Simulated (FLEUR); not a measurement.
# CrPdO2: energy against a fixed spin moment

Aim: the energy of CrPdO2 as a function of its total spin moment.

Calculated with FLEUR MaX-R8.1; PBE; all-electron FLAPW, Dirac cores, scalar-relativistic bands.

### Step 1. Set-up

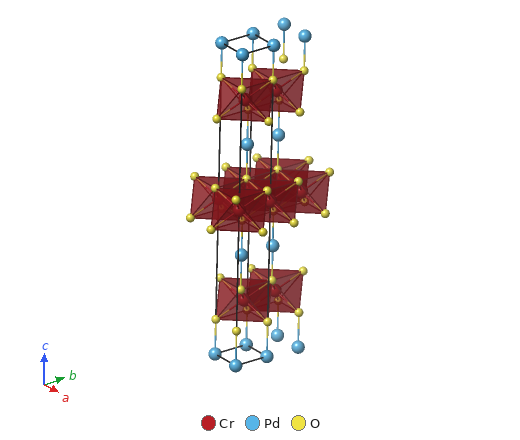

The cell as given, slightly off an axis (chromium red, palladium blue, oxygen yellow). 1×2×1 cells are drawn. This picture shows the conventional cell, with its axes. Some periodic images of atoms are drawn too.

The cell comes from a database of computed structures and need not be the stable phase.

### Step 2. The free run

The free run tells which range of moments is worth scanning.

inpgen writes inp.xml from crystal.txt; cutoffs, mixing, functional, smearing and local orbitals are then set in the file. The k list default-1 (kpts.xml, not shown) is a Γ-centred 8×8×8 mesh; where the ranks do not divide the number of points, some are split in two of half the weight.

File inp.xml:

```
<?xml version="1.0" encoding="UTF-8" standalone="no"?>
<fleurInput fleurInputVersion="0.39">
   <comment>
      CrPdO2
   </comment>
   <calculationSetup>
      <cutoffs Kmax="4.4" Gmax="13.2" GmaxXC="13.2" numbands="0"/>
      <scfLoop itmax="130" minDistance="0.00002" maxIterBroyd="15" imix="Anderson" alpha="0.05" precondParam="0.0" spinf="2.0" sdNocoIR="T"/>
      <coreElectrons ctail="T" frcor="F" kcrel="0" coretail_lmax="0"/>
      <xcFunctional name="pbe" relativisticCorrections="F"/>
      <magnetism jspins="2"/>
      <soc l_soc="F" theta="0.0" phi="0.0" spav="F"/>
      <expertModes spex="0" secvar="F"/>
      <geometryOptimization l_f="F" forcealpha="1.0" forcemix="BFGS" epsdisp="0.00001" epsforce="0.00001"/>
      <ldaU l_linMix="F" mixParam="0.05" spinf="1.0"/>
   </calculationSetup>
   <cell>
      <bzIntegration valenceElectrons="42.0" mode="hist" fermiSmearingEnergy="0.00183747">
         <kPointListSelection listName="default-1"/>
         <xi:include xmlns:xi="http://www.w3.org/2001/XInclude" href="kpts.xml"> </xi:include>
      </bzIntegration>
      <xi:include xmlns:xi="http://www.w3.org/2001/XInclude" href="sym.xml"> </xi:include>
      <bulkLattice scale="1.0">
         <bravaisMatrix>
            <row-1>    2.7817832282459318     1.6060632955983400    11.3750129740966681</row-1>
            <row-2>   -2.7817832282459318     1.6060632955983400    11.3750129740966681</row-2>
            <row-3>    0.0000000000000000    -3.2121265913667556    11.3750129740777712</row-3>
         </bravaisMatrix>
      </bulkLattice>
   </cell>
   <atomSpecies>
      <species name="Chromium (3.000" element="Cr" atomicNumber="24">
         <mtSphere radius="2.32" gridPoints="767" logIncrement="0.016"/>
         <atomicCutoffs lmax="8" lnonsphr="6"/>
         <electronConfig flipSpins="F">
            <coreConfig>(1s1/2) (2s1/2) (2p1/2) (2p3/2)</coreConfig>
            <valenceConfig>(3s1/2) (3p1/2) (3p3/2) (4s1/2) (3d3/2) (3d5/2)</valenceConfig>
            <stateOccupation state="(4s1/2)" spinUp="0.5" spinDown="0.5"/>
            <stateOccupation state="(3d3/2)" spinUp="1.0" spinDown="1.0"/>
            <stateOccupation state="(3d5/2)" spinUp="3.0" spinDown="0.0"/>
         </electronConfig>
         <energyParameters s="4" p="4" d="3" f="4"/>
         <lo type="SCLO" l="0" n="3" eDeriv="0"/>
         <lo type="SCLO" l="1" n="3" eDeriv="0"/>
      </species>
      <species name="Palladium (Pd)" element="Pd" atomicNumber="46">
         <mtSphere radius="2.39" gridPoints="791" logIncrement="0.016"/>
         <atomicCutoffs lmax="8" lnonsphr="6"/>
         <electronConfig flipSpins="F">
            <coreConfig>(1s1/2) (2s1/2) (2p1/2) (2p3/2) (3s1/2) (3p1/2) (3p3/2) (4s1/2) (3d3/2) (3d5/2)</coreConfig>
            <valenceConfig>(4p1/2) (4p3/2) (5s1/2) (4d3/2) (4d5/2)</valenceConfig>
            <stateOccupation state="(5s1/2)" spinUp="0.500000" spinDown="0.500000"/>
            <stateOccupation state="(4d3/2)" spinUp="1.800000" spinDown="1.800000"/>
            <stateOccupation state="(4d5/2)" spinUp="2.700000" spinDown="2.700000"/>
         </electronConfig>
         <energyParameters s="5" p="5" d="4" f="4"/>
         <lo type="SCLO" l="1" n="4" eDeriv="0"/>
      </species>
      <species name="Oxygen (O)" element="O" atomicNumber="8">
         <mtSphere radius="1.31" gridPoints="433" logIncrement="0.024"/>
         <atomicCutoffs lmax="6" lnonsphr="4"/>
         <electronConfig flipSpins="F">
            <coreConfig>(1s1/2)</coreConfig>
            <valenceConfig>(2s1/2) (2p1/2) (2p3/2)</valenceConfig>
            <stateOccupation state="(2p1/2)" spinUp="0.666667" spinDown="0.666667"/>
            <stateOccupation state="(2p3/2)" spinUp="1.333333" spinDown="1.333333"/>
         </electronConfig>
         <energyParameters s="2" p="2" d="3" f="4"/>
      </species>
   </atomSpecies>
   <atomGroups>
      <atomGroup species="Chromium (3.000">
         <relPos label="                   1">1.000/2.000 1.000/2.000 1.000/2.000</relPos>
         <force calculate="T" relaxXYZ="TTT"/>
      </atomGroup>
      <atomGroup species="Palladium (Pd)">
         <relPos label="                   2">.0000000000 .0000000000 .0000000000</relPos>
         <force calculate="T" relaxXYZ="TTT"/>
      </atomGroup>
      <atomGroup species="Oxygen (O)">
         <relPos label="                   3">-.1113259100 -.1113259100 -.1113259100</relPos>
         <relPos label="                   4">.1113259100 .1113259100 .1113259100</relPos>
         <force calculate="T" relaxXYZ="TTT"/>
      </atomGroup>
   </atomGroups>
   <output dos="F" band="F" slice="F">
      <bandDOS minEnergy="-.5*Htr" maxEnergy="0.5*Htr" sigma="0.015" storeEVData="T"/>
      <plotting iplot="0" polar="F">
         <plot TwoD="T" vec1="  1.0  0.0  0.0" vec2="  0.0  1.0  0.0" vec3="  0.0  0.0  1.0" zero="  0.0  0.0  0.0" file="plot"/>
      </plotting>
      <moessbauerParams electricFieldGradient="F" isomerShift="F" coreHyperfine="F" valenceHyperfine="F"/>
   </output>
</fleurInput>
```

File crystal.txt:

```
CrPdO2
&input film=F cartesian=F /
1.47205629008  0.84989209531  6.01939763970
-1.47205629008  0.84989209531  6.01939763970
0.00000000000  -1.69978419071  6.01939763969
1.8897261246
1.0 1.0 1.0

4
24 0.50000000000  0.50000000000  0.50000000000 : 3.000
46 0.00000000000  0.00000000000  0.00000000000
8 0.88867409000  0.88867409000  0.88867409000
8 0.11132591000  0.11132591000  0.11132591000

&kpt div1=8 div2=8 div3=8 gamma=T /
```

Launch:

```bash
$ OMP_NUM_THREADS=1 inpgen -f crystal.txt > inpgen.log  # inp.xml is then edited as shown
$ OMP_NUM_THREADS=1 mpirun -n 4 fleur_MPI > fleur.log
```

Log:

```text
Welcome to FLEUR        (www.flapw.de)
      MaX-Release 8.1          (www.max-centre.eu)

 ========== k-point set info ==========
 Selected k-point list: default-1
 k-point list type: mesh
 0 x 0 x 0
 Number of k points: 68

 ------------Calculation Setup---------------------------
 Number of MPI-tasks      :            4
 Number of PE/node        :            4
 Number of OMP-threads    :            1
 k-points in parallel     :            4
 pe's per k-point         :            1
 No of k-point loops      :           17
 Eigenvalue solver        :       lapack
 Number of basis functions:          472
 Approximate size of matrices (H+S) per k-point:         0.003 GB
 --------------------------------------------------------
 Iteration:     1   Distance:      42.12941715 me/bohr^3
 Iteration:     2   Distance:      31.41366166 me/bohr^3
 Iteration:     3   Distance:      26.27058522 me/bohr^3
 Iteration:     4   Distance:      13.80478903 me/bohr^3
 Iteration:     5   Distance:      13.06083148 me/bohr^3
 Iteration:     6   Distance:       3.65845271 me/bohr^3
 Iteration:     7   Distance:       2.37873564 me/bohr^3
 Iteration:     8   Distance:       3.34817976 me/bohr^3
 Iteration:     9   Distance:       2.23735041 me/bohr^3
 Iteration:    10   Distance:       0.85357394 me/bohr^3
 Iteration:    11   Distance:       0.52861460 me/bohr^3
 Iteration:    12   Distance:       0.19129491 me/bohr^3
 Iteration:    13   Distance:       0.15235431 me/bohr^3
 Iteration:    14   Distance:       0.10109458 me/bohr^3
 Iteration:    15   Distance:       0.11442172 me/bohr^3
 Iteration:    16   Distance:       0.08743739 me/bohr^3
 Iteration:    17   Distance:       0.06820993 me/bohr^3
 Iteration:    18   Distance:       0.04092779 me/bohr^3
 Iteration:    19   Distance:       0.01941460 me/bohr^3
 Iteration:    20   Distance:       0.01187236 me/bohr^3
 Iteration:    21   Distance:       0.00409102 me/bohr^3
 Iteration:    22   Distance:       0.00213226 me/bohr^3
 Iteration:    23   Distance:       0.00171781 me/bohr^3
 Iteration:    24   Distance:       0.00039440 me/bohr^3
 Iteration:    25   Distance:       0.00015455 me/bohr^3
 Iteration:    26   Distance:       0.00009917 me/bohr^3
 Iteration:    27   Distance:       0.00001396 me/bohr^3

 ********************************************************************
 Run finished successfully
 Stop message:
   all done
 ********************************************************************

--- out.xml (last complete iteration) ---
<iteration numberForCurrentRun="   27" overallNumber="   27">
         [... left out ...]
         <bandgap value="0.0000000000" units="eV"/>
         <sumValenceSingleParticleEnergies value="-17.8604240817" units="Htr"/>
         <FermiEnergy value="0.3284004411" units="Htr"/>
         <valenceDensity>
            <mtCharges spin="1">
               <mtCharge atomType="1" total="7.7504808" s="1.1470573" p="3.1981596" d="3.3159618" f="0.0651910"/>
               <mtCharge atomType="2" total="7.2700937" s="0.1427103" p="3.0972173" d="3.9945040" f="0.0257982"/>
               <mtCharge atomType="3" total="2.0814116" s="0.6445887" p="1.4314911" d="0.0047097" f="0.0005356"/>
            </mtCharges>
            <mtCharges spin="2">
               <mtCharge atomType="1" total="5.0522575" s="1.1237546" p="3.1802597" d="0.6618424" f="0.0615368"/>
               <mtCharge atomType="2" total="7.2452533" s="0.1389451" p="3.0961275" d="3.9758390" f="0.0247330"/>
               <mtCharge atomType="3" total="2.0811418" s="0.6446292" p="1.4336613" d="0.0025470" f="0.0002559"/>
            </mtCharges>
            <spinDependentCharge spin="1" total="22.4257412" interstitial="3.2423436" mtSpheres="19.1833976"/>
            <spinDependentCharge spin="2" total="19.5742588" interstitial="3.1144644" mtSpheres="16.4597944"/>
            <totalCharge value="42.0000000000"/>
         </valenceDensity>
         [... left out ...]
         <allElectronCharges>
            <spinDependentCharge spin="1" total="44.4257412" interstitial="3.2432921" mtSpheres="41.1824491"/>
            <spinDependentCharge spin="2" total="41.5742588" interstitial="3.1154130" mtSpheres="38.4588458"/>
            <totalCharge value="85.9999999827"/>
         </allElectronCharges>
         <magneticMomentsInMTSpheres units="muBohr">
            <globalMagMoment atomType="1" vec="0.00000   0.00000   2.69822"/>
            <localMagMoment atomType="1" vec="0.00000   0.00000   2.69822"/>
            <globalMagMoment atomType="2" vec="0.00000   0.00000   0.02484"/>
            <localMagMoment atomType="2" vec="0.00000   0.00000   0.02484"/>
            <globalMagMoment atomType="3" vec="0.00000   0.00000   0.00027"/>
            <localMagMoment atomType="3" vec="0.00000   0.00000   0.00027"/>
         </magneticMomentsInMTSpheres>
         <moessbauerParams unitsHFF="kG" unitsIS="e/bohr^3" unitsEFG="Htr/bohr^2">
         </moessbauerParams>
         <totalEnergy value="    -6248.4693326085" units="Htr">
            <sumOfEigenvalues value="    -3699.3839822973">
               <coreElectrons value="-3681.5235582155"/>
               <valenceElectrons value="-17.8604240817"/>
            </sumOfEigenvalues>
            <densityCoulombPotentialIntegral value="-9910.1791275968"/>
            <densityEffectivePotentialIntegral value="-10183.5791444050"/>
            <chargeDenXCDenIntegral value="-210.1158517071"/>
            <FockExchangeEnergyValence value="0.0000000000"/>
            <FockExchangeEnergyCore value="0.0000000000"/>
            <atomTypeDependentContributions atomType="1">
               <electronNucleiInteractionDifferentMTs value="1250.2502388535"/>
               <MadelungTerm value="-9.2775728978"/>
            </atomTypeDependentContributions>
            <atomTypeDependentContributions atomType="2">
               <electronNucleiInteractionDifferentMTs value="6103.4009971698"/>
               <MadelungTerm value="-21.9533898757"/>
            </atomTypeDependentContributions>
            <atomTypeDependentContributions atomType="3">
               <electronNucleiInteractionDifferentMTs value="170.6713875227"/>
               <MadelungTerm value="-11.9054928911"/>
            </atomTypeDependentContributions>
            <tkbTimesEntropy value="0.0004770563"/>
            <freeEnergy value="-6248.4698096647"/>
            <extrapolationTo0K value="-6248.4695711366"/>
         </totalEnergy>
         <densityConvergence units="me/bohr^3">
            <chargeDensity spin="1" distance="0.0000092112"/>
            <chargeDensity spin="2" distance="0.0000065459"/>
            <overallChargeDensity distance="0.0000139647"/>
            <spinDensity distance="0.0000077702"/>
         </densityConvergence>
      </iteration>
```

Wall time 2.2 min (4 MPI ranks of Intel Xeon Platinum 8259CL at 2.50GHz (Skylake/Cascade Lake), shared host); peak memory 0.35 GiB; 8.7 min of CPU time.

Spin moment in the muffin-tin sphere by atom:

```csv
atom,spin moment in the muffin-tin sphere (μB)
Cr1,2.70
Pd2,0.02
O3,0.00
O4,0.00
```

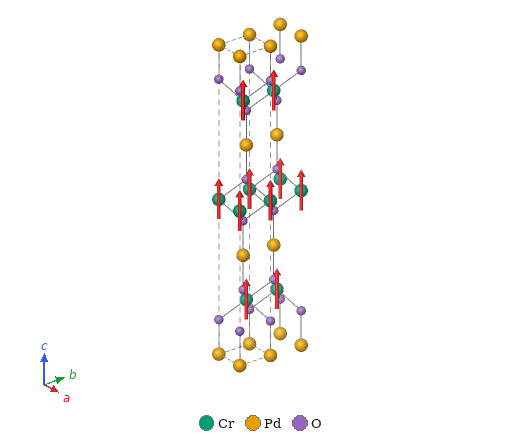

Spin moment in the muffin-tin sphere as arrows, the longest 2.70 μB. Up and down stand for the sign. Arrows give size and sign along the axis of quantisation, drawn up and down the page. 1×2×1 conventional cells are drawn. Some periodic images of atoms are drawn too.

Numbers from this step:

| Property | Result |
| --- | --- |
| free energy | -170029.5254 eV |
| program's band gap on this mesh (in a metal only a level spacing) | 0 eV |
| magnetization | 2.852 μB |
| final state | ferromagnetic |

After 27 cycles the largest moment stands at 2.70 μB.

### Step 3. No spin polarisation

inp.xml, as its differences from that of step 2:

```diff
@@ -10,3 +10,3 @@
       <xcFunctional name="pbe" relativisticCorrections="F"/>
-      <magnetism jspins="2"/>
+      <magnetism jspins="1"/>
       <soc l_soc="F" theta="0.0" phi="0.0" spav="F"/>
@@ -31,3 +31,3 @@
    <atomSpecies>
-      <species name="Chromium (3.000" element="Cr" atomicNumber="24">
+      <species name="Chromium (Cr)" element="Cr" atomicNumber="24">
          <mtSphere radius="2.32" gridPoints="767" logIncrement="0.016"/>
@@ -37,5 +37,5 @@
             <valenceConfig>(3s1/2) (3p1/2) (3p3/2) (4s1/2) (3d3/2) (3d5/2)</valenceConfig>
-            <stateOccupation state="(4s1/2)" spinUp="0.5" spinDown="0.5"/>
-            <stateOccupation state="(3d3/2)" spinUp="1.0" spinDown="1.0"/>
-            <stateOccupation state="(3d5/2)" spinUp="3.0" spinDown="0.0"/>
+            <stateOccupation state="(4s1/2)" spinUp="0.500000" spinDown="0.500000"/>
+            <stateOccupation state="(3d3/2)" spinUp="1.000000" spinDown="1.000000"/>
+            <stateOccupation state="(3d5/2)" spinUp="1.500000" spinDown="1.500000"/>
          </electronConfig>
@@ -71,3 +71,3 @@
    <atomGroups>
-      <atomGroup species="Chromium (3.000">
+      <atomGroup species="Chromium (Cr)">
          <relPos label="                   1">1.000/2.000 1.000/2.000 1.000/2.000</relPos>
```

crystal.txt, as its differences from that of step 2:

```diff
@@ -9,3 +9,3 @@
 4
-24 0.50000000000  0.50000000000  0.50000000000 : 3.000
+24 0.50000000000  0.50000000000  0.50000000000
 46 0.00000000000  0.00000000000  0.00000000000
```

Log:

```text
[banner, memory and clock lines left out]
Welcome to FLEUR        (www.flapw.de)
      MaX-Release 8.1          (www.max-centre.eu)

 ========== k-point set info ==========
 Selected k-point list: default-1
 k-point list type: mesh
 0 x 0 x 0
 Number of k points: 68

 [... set-up left out ...]
 Iteration:     1   Distance:      43.48433234 me/bohr^3
 Iteration:     2   Distance:      32.15701867 me/bohr^3
 Iteration:     3   Distance:      24.43184301 me/bohr^3
 Iteration:     4   Distance:      14.58960162 me/bohr^3
 Iteration:     5   Distance:      12.27293908 me/bohr^3
 Iteration:     6   Distance:      15.33380140 me/bohr^3
 Iteration:     7   Distance:       4.06623708 me/bohr^3
 Iteration:     8   Distance:       2.23373995 me/bohr^3
[... lines left out ...]
 Iteration:    20   Distance:       0.00723118 me/bohr^3
 Iteration:    21   Distance:       0.00076966 me/bohr^3
 Iteration:    22   Distance:       0.00029404 me/bohr^3
 Iteration:    23   Distance:       0.00019886 me/bohr^3
 Iteration:    24   Distance:       0.00006967 me/bohr^3
 Iteration:    25   Distance:       0.00001566 me/bohr^3

 ********************************************************************
 Run finished successfully
 Stop message:
   all done
 ********************************************************************

--- out.xml (last complete iteration) ---
<iteration numberForCurrentRun="   25" overallNumber="   25">
         [... left out ...]
         <bandgap value="0.0027401610" units="eV"/>
         <sumValenceSingleParticleEnergies value="-17.9904523850" units="Htr"/>
         <FermiEnergy value="0.3396394718" units="Htr"/>
         [... left out ...]
         <totalEnergy value="    -6248.4301745128" units="Htr">
            <sumOfEigenvalues value="    -3699.5452630056">
               <coreElectrons value="-3681.5548106206"/>
               <valenceElectrons value="-17.9904523850"/>
            </sumOfEigenvalues>
         [... left out ...]
            <freeEnergy value="-6248.4318894553"/>
            <extrapolationTo0K value="-6248.4310319840"/>
         </totalEnergy>
         <densityConvergence units="me/bohr^3">
            <chargeDensity spin="1" distance="0.0000156554"/>
         </densityConvergence>
      </iteration>
```

It took 72 s on 4 MPI ranks; peak memory 0.3 GiB; 4.8 min of CPU time.

This step gave:

```
free energy                                                       : -170028.4936 eV
program's band gap on this mesh (in a metal only a level spacing) : 0.002740 eV
final state                                                       : non-magnetic (no spin polarisation)
```

Its energy lies +1031.9 meV a cell from the free run's.

[end of part 1 of 2]

[Logs and program files are shortened in this print: banners, set-up blocks, solver, clock and traceback lines can be left out without a mark of their own.]

[Logs are printed without paths, hosts, clocks, repeated set-up lines and the standing remarks that a program may print on its own settings, such as how far it seeks lower states.]

[Hosts, paths, dates, database ids (printed as entryN), source tags and the programs' standing remarks are cut or masked in the printed files.]

[Where a cell is said to come from a database of computed structures, the database is the Materials Project.]
